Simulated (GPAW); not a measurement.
# CdSe: how losses change with momentum transfer

Cadmoselite (CdSe), hexagonal, space group P6₃mc (No. 186), a = 4.300 Å and c = 7.020 Å. GPAW computed the loss function with PBE in the random-phase approximation, with local fields, on 9 × 9 × 5 k-points and with Lorentzian lines of 0.20 eV full width. Each curve belongs to one momentum that the fast electron hands over, and is widened by a Gaussian of 0.8 eV, much as a spectrometer would do.

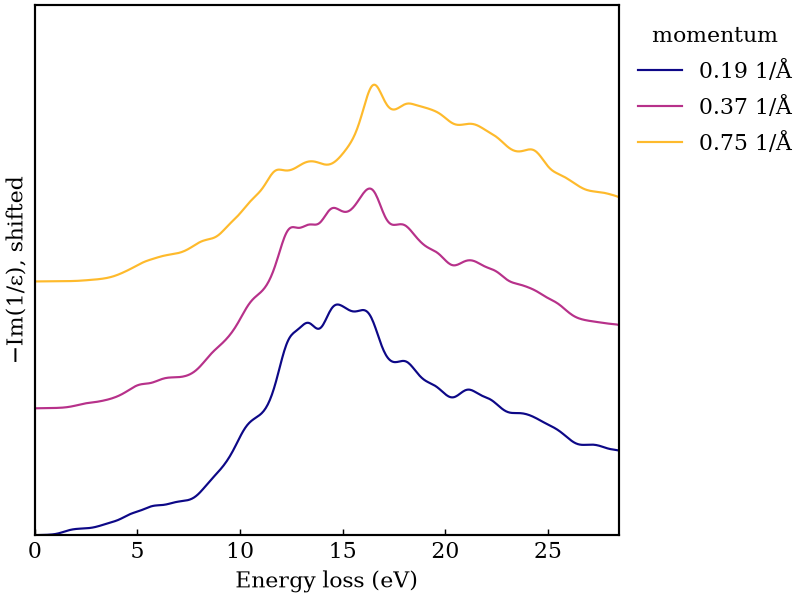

| momentum (1/Å) | highest point (eV) | its height |
| --- | --- | --- |
| 0.19 | 14.8 | 1.29 |
| 0.37 | 16.3 | 1.23 |
| 0.75 | 16.6 | 1.10 |

The highest point moves up with momentum, from 14.8 to 16.6 eV. Such a step can come from weight that passes from one maximum to another, rather than from one excitation that shifts. The momentum lies across the main axis.

Small ripples in the curves can come from the mesh.

Wall times in the study that this comes from, which may hold more runs than are used here (GPAW, PBE, CdSe, 4 atoms, cutoff 500 eV), all on 1 thread of Arm Neoverse V2, shared host:

| run | k-mesh | local-field cutoff | wall time |
| --- | --- | --- | --- |
| SCF | 6×6×3 | – | 18 s |
| states at fixed density | 9×9×5 | – | 5.8 min |
| loss spectrum | 9×9×5 | 60 eV | 3.6 min |

Each time is that of one step. Some steps read the files of earlier runs, which need not all be listed here.
